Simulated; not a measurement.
# MoTe₂: absorption of a single sheet

A sheet of MoTe₂, a = 3.555 Å in the plane. Its cell was built from a single layer of WTe₂, with all W replaced by Mo. The run used PBE and spin–orbit coupling, from independent transitions between the bands, on a mesh of 15 × 15 × 1 k-points, with Gaussian lines of 0.17 eV full width. The curve is for a free sheet in a vacuum, with light falling on it at a right angle.

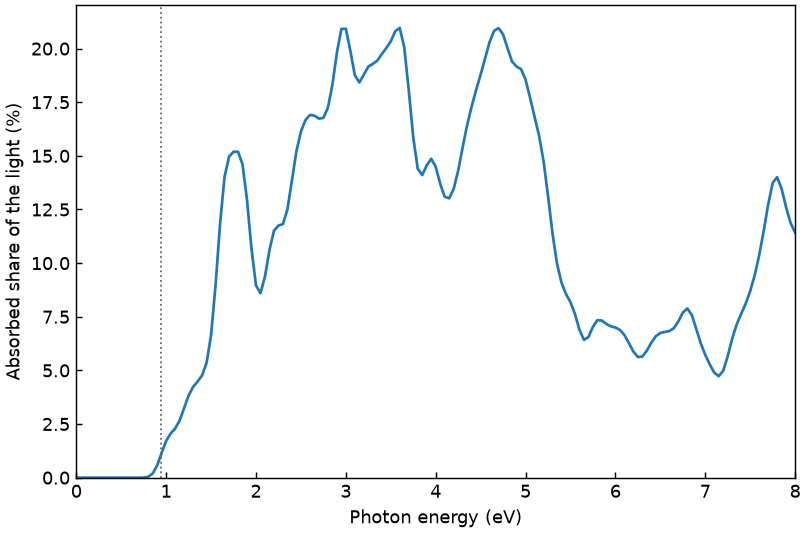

The dotted line marks the smallest vertical gap on the mesh, 0.94 eV. In the range drawn absorption is strongest at 3.6 eV, where the sheet takes up 21.0 % of the light. The first maximum lies at 1.8 eV with 15.2 %.

The attraction between electron and hole, which binds excitons especially strongly in sheets, is left out. Local fields are left out too. PBE as a rule gives too small a gap, which the missing attraction, strong in sheets, offsets in part.

Values given without a source come from calculations.

Cost of the run (SCF and optical response, PBE, spin-orbit, Te2Mo, 3 atoms, k-mesh 9×9×1, cutoff 420 eV, dense mesh 15×15×1): 2.2 min of wall time on 4 threads of Intel Xeon Platinum 8375C at 2.90GHz (Ice Lake), shared host.
